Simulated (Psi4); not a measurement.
# H2S (hydrogen sulfide) at HF/def2-SVP (density fitting with def2-universal-jkfit, sweep point 3)

What is the vertical ionisation energy of H2S (hydrogen sulfide) at HF/def2-SVP (density fitting with def2-universal-jkfit, sweep point 3)? Input form: a Python script.

The results are computed with Psi4 1.11.

2 further runs of the same task are left out: 2 set aside as unsound or not needed.

**Experimental background.**

For the gas, Raman spectroscopy puts the symmetric stretch ν₁ at 2602 cm⁻¹ at room temperature, in a natural fluid inclusion that also holds CH₄, CO₂ and N₂ [3]. Infrared absorption of H₂S diluted in SF₆ has its characteristic peak at 2625 cm⁻¹ [2]. The first is assigned to ν₁ but lies roughly 10 cm⁻¹ below the value of the isolated molecule, as expected for a dense gas mixture. The second is a maximum within the rotational structure, not a band origin, and does not separate the symmetric from the antisymmetric stretch.

In ice at 10 K, H₂S formed from SO₂ and H atoms absorbs at 2559 cm⁻¹ [1]. A small band at 1860 cm⁻¹ in the deuterium experiment is assigned to the D–S stretch of solid D₂S [1]. Both belong to molecules with neighbours, which lower the stretching frequency, so the gas values suit a free-molecule calculation better. Harmonic S–H frequencies should be expected roughly 4% above the measured fundamentals.

Photofragment excitation of jet-cooled H₂S in argon gives a single rovibronic line, 0₀₀–1₁₀ (upper–lower), at 71877.7 cm⁻¹, and a feature dominated by 1₁₀–0₀₀ at 71916.5 cm⁻¹ [4]. The rotationless band origin lies between them. These lines test energy differences between specific levels, not a vertical excitation energy.

Sources

[1] "Chemical pathways of SO2 with hydrogen atoms on interstellar ice analogues" (2024, arXiv:2411.09129)
[2] "Electrochemical and Infrared Absorption Spectroscopy Detection of SF6 Decomposition Products" (2017, doi:10.3390/s17112627)
[3] "Phase transitions in natural C-O-H-N-S fluid inclusions - implications for gas mixtures and the behavior of solid H2S at low temperatures" (2021, doi:10.1038/s41467-021-27269-6)
[4] "Rotational and nuclear-spin level dependent photodissociation dynamics of H2S" (2021, doi:10.1038/s41467-021-24782-6)

The runs below aren't set against these values.

### 1 The structure to begin with

H2S has 3 atoms, charge 0, and is taken as a singlet. SMILES: `S`. Geometry: relaxed at PBE0-D4/def2-TZVP.

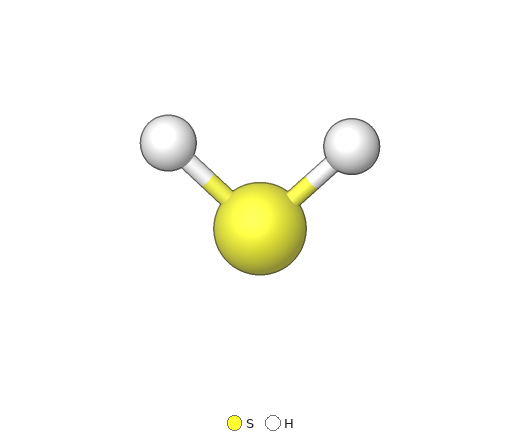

The structure, seen from a chosen angle (sulfur yellow, hydrogen white).

### 2 A single-point energy at HF/def2-SVP (density fitting with def2-universal-jkfit, sweep point 3)

calc.py reads:

```python
import psi4

psi4.set_memory(1600000000)
psi4.set_num_threads(1)
psi4.set_output_file('run.log', False)

geom = psi4.geometry("""
0 1
S      0.495500    -0.280600     0.243900
H      0.097900     0.997700     0.162400
H     -0.593400    -0.717100    -0.406300
symmetry c1
""")

psi4.set_options({
    'basis': 'def2-SVP',
    'puream': True,
    'scf_type': 'df',
    'df_basis_scf': 'def2-universal-jkfit',
})

e = psi4.energy("scf", molecule=geom)
print('E =', round(e, 9))
```

Command:

```sh
$ python calc.py
```

run.log, shortened:

```text
[...]
  Running in c1 symmetry.
[...]
  Nuclear repulsion =   12.899079478906824
[...]
  Multiplicity = 1
[...]
  Nalpha       = 9
  Nbeta        = 9
[...]
    Number of basis functions: 28
[...]
   @DF-RHF iter   1:  -398.53566305920930   -2.29262e-01   6.69114e-03 DIIS/ADIIS
[...]
   @DF-RHF iter   7:  -398.56702189229969   -4.84977e-09   3.09400e-07 DIIS
[...]
    Orbital Energies [Eh]
    ---------------------
    Doubly Occupied:
       1A    -91.924505     2A     -8.958684     3A     -6.646711
       4A     -6.645617     5A     -6.643223     6A     -0.972756
       7A     -0.582903     8A     -0.492772     9A     -0.378486
[...]
  @DF-RHF Final Energy:  -398.56702189229969
   => Energetics <=
    Nuclear Repulsion Energy =             12.8990794789068239
    One-Electron Energy =                -576.4409051430928912
    Two-Electron Energy =                 164.9748037718863429
    Total Energy =                       -398.5670218922996924
[...]
 Multipole Moments:
 ------------------------------------------------------------------------------------
     Multipole            Electronic (a.u.)      Nuclear  (a.u.)        Total (a.u.)
 ------------------------------------------------------------------------------------
 L = 1.  Multiply by 2.5417464519 to convert [e a0] to [Debye]
 Dipole X            :          0.9907083           -1.4581145           -0.4674062
 Dipole Y            :         -0.5061796            0.7450325            0.2388528
 Dipole Z            :         -0.0000000            0.0000000           -0.0000000
 Magnitude           :                                                    0.5248993
[...]
```

Standard output:

```text
E = -398.567021892
```

Run time: 1.4 s. Hardware: 1 thread of Intel Xeon Platinum 8488C (Sapphire Rapids), shared host; peak memory 0.18 GiB.

### 3 The doublet cation at the same level

calc.py reads:

```python
import psi4

psi4.set_memory('1600 MB')
psi4.set_num_threads(1)
psi4.core.set_output_file('run.log', False)

m = psi4.geometry("""
1 2
S      0.495500    -0.280600     0.243900
H      0.097900     0.997700     0.162400
H     -0.593400    -0.717100    -0.406300
symmetry c1
""")

psi4.set_options({
    'basis': 'def2-SVP',
    'reference': 'uhf',
    'puream': True,
    'scf_type': 'df',
    'df_basis_scf': 'def2-universal-jkfit',
    'maxiter': 150,
})

E = psi4.energy("hf")
print(f'hf energy: {E:.10f} Eh')
```

Command:

```sh
$ python calc.py
```

run.log, shortened:

```text
[...]
  Running in c1 symmetry.
[...]
  Nuclear repulsion =   12.899079478906824
[...]
  Multiplicity = 2
[...]
  Nalpha       = 9
  Nbeta        = 8
[...]
    Number of basis functions: 28
[...]
   @DF-UHF iter   1:  -398.18877010498693    1.17631e-01   7.59427e-03 ADIIS/DIIS
[...]
   @DF-UHF iter   9:  -398.22873447447802   -1.34638e-08   3.95354e-07 DIIS
[...]
   @S^2 Observed:                7.611740451E-01
[...]
    Orbital Energies [Eh]
    ---------------------
    Alpha Occupied:
       1A    -92.335872     2A     -9.368109     3A     -7.069806
       4A     -7.050795     5A     -7.049030     6A     -1.371004
       7A     -0.926104     8A     -0.847246     9A     -0.806866
    Alpha Virtual:
      10A     -0.109628    11A     -0.100121    12A      0.199199
      13A      0.236222    14A      0.314924    15A      0.453128
      16A      0.455070    17A      0.465146    18A      0.548161
      19A      0.639067    20A      0.677739    21A      0.852395
      22A      0.980097    23A      1.436717    24A      1.450623
      25A      1.556461    26A      1.640084    27A      2.150303
[...]
  @DF-UHF Final Energy:  -398.22873447447802
   => Energetics <=
    Nuclear Repulsion Energy =             12.8990794789068239
    One-Electron Energy =                -569.6182513183523497
    Two-Electron Energy =                 158.4904373649674767
    Total Energy =                       -398.2287344744780171
  UHF NO Occupations:
  HONO-2 :    7  A 1.9992448
  HONO-1 :    8  A 1.9954015
[...]
 Multipole Moments:
 ------------------------------------------------------------------------------------
     Multipole            Electronic (a.u.)      Nuclear  (a.u.)        Total (a.u.)
 ------------------------------------------------------------------------------------
 L = 1.  Multiply by 2.5417464519 to convert [e a0] to [Debye]
 Dipole X            :          0.7762329           -1.4581145           -0.6818816
 Dipole Y            :         -0.3966300            0.7450325            0.3484025
 Dipole Z            :          0.0000000            0.0000000            0.0000000
 Magnitude           :                                                    0.7657329
[...]
```

On the terminal:

```text
hf energy: -398.2287344745 Eh
```

Run time: 1.5 s. Hardware: 1 thread of Intel Xeon Platinum 8488C (Sapphire Rapids), shared host; peak memory 0.18 GiB.

### 4 What came out

Level: HF/def2-SVP (density fitting with def2-universal-jkfit, sweep point 3).

| quantity | value |
| --- | --- |
| singlet H2S: total energy | -398.56702 Eh |
| singlet H2S: dipole moment | 1.33 D |
| singlet H2S: HOMO energy | -10.30 eV |
| singlet H2S: LUMO energy | 4.67 eV |
| singlet H2S: HOMO–LUMO gap | 14.97 eV |
| doublet cation: total energy | -398.22873 Eh |
| doublet cation: HOMO energy (highest over α and β) | -21.96 eV |
| doublet cation: LUMO energy (lowest over α and β) | -8.21 eV |
| doublet cation: ⟨S²⟩ | 0.761 |
| vertical ionisation energy (to the doublet cation) | 9.205 eV |

What this shows: The vertical ionisation energy comes to 9.21 eV (888 kJ/mol). −ε(HOMO) before ionisation, 10.30 eV, is 1.09 eV above this ionisation energy.
